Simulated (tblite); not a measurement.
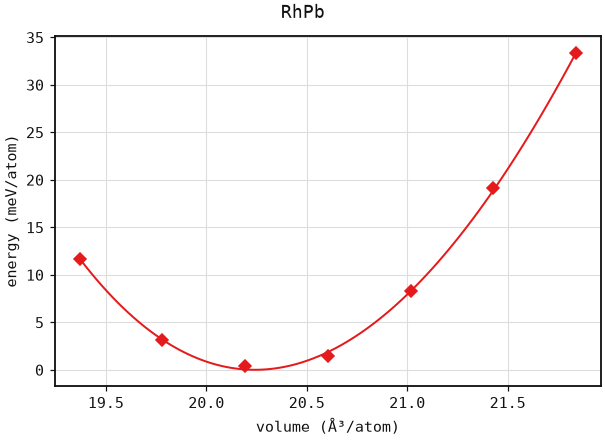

Plotted: energy against volume for RhPb, space group P6/mmm (No. 191).

Starting cell:
```yaml
crystal:
  lattice:
    - [5.67800, 0.00000, 0.00000]
    - [-2.83900, 4.91729, 0.00000]
    - [0.00000, 0.00000, 4.42800]
  atoms:
    - { symbol: Pb, position: [0.00000, 0.00000, 0.00000] }
    - { symbol: Pb, position: [0.66667, 0.33333, 0.50000] }
    - { symbol: Pb, position: [0.33333, 0.66667, 0.50000] }
    - { symbol: Rh, position: [0.00000, 0.50000, 0.00000] }
    - { symbol: Rh, position: [0.50000, 0.00000, 0.00000] }
    - { symbol: Rh, position: [0.50000, 0.50000, 0.00000] }
```

How it was computed, with tblite 0.8.0: tight-binding or semiempirical theory, no spin polarisation; energies at scaled volumes of the given cell, shape and fractions fixed, counted from the fit's minimum, third-order Birch-Murnaghan fit. Level: GFN2-xTB.

- k mesh: 1×1×1
- occupations: Fermi–Dirac
- smearing width: 0.05 eV
- potentials: the method's own minimal valence basis
- program settings: supercell 2,2,3, atoms in supercell 72

This calculation gives: equilibrium volume 20.24 Å³/atom and bulk modulus 94.0 GPa.

Now the level changes from GFN2-xTB to GFN1-xTB. Predict the effect.

The equilibrium volume rises from 20.24 to 20.61 Å³/atom (+1.8 %) and the bulk modulus rises from 94.0 to 109.1 GPa (+16 %).

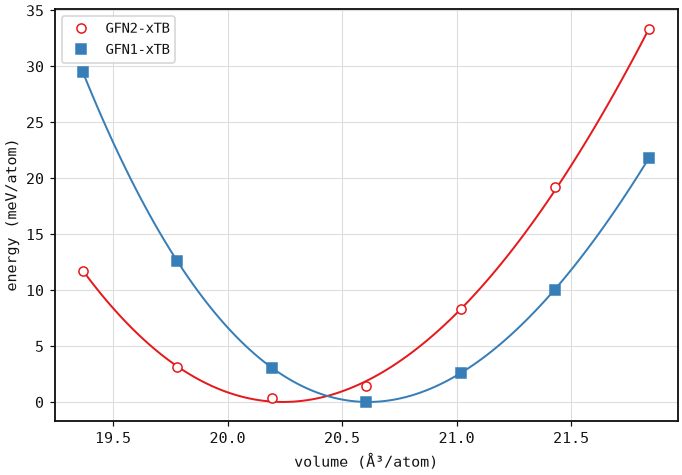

The two results together.

For GFN2-xTB, limits of the calculation: gamma point supercell; periodic multipoles; spin-orbit coupling left out, heavy elements; shape and atomic fractions are frozen while scaling, which makes layered, chain and framework solids too stiff.

For GFN1-xTB, limits of the calculation: gamma point supercell; spin-orbit coupling left out, heavy elements; shape and atomic fractions are frozen while scaling, which makes layered, chain and framework solids too stiff.

V0 and the bulk modulus come from third-order Birch–Murnaghan fits.

Of two timed runs behind this, the shorter needed 17 s of wall time and the longer 37 s, on one thread of Arm Neoverse V1. The hosts were shared with other jobs, which can slow a run.
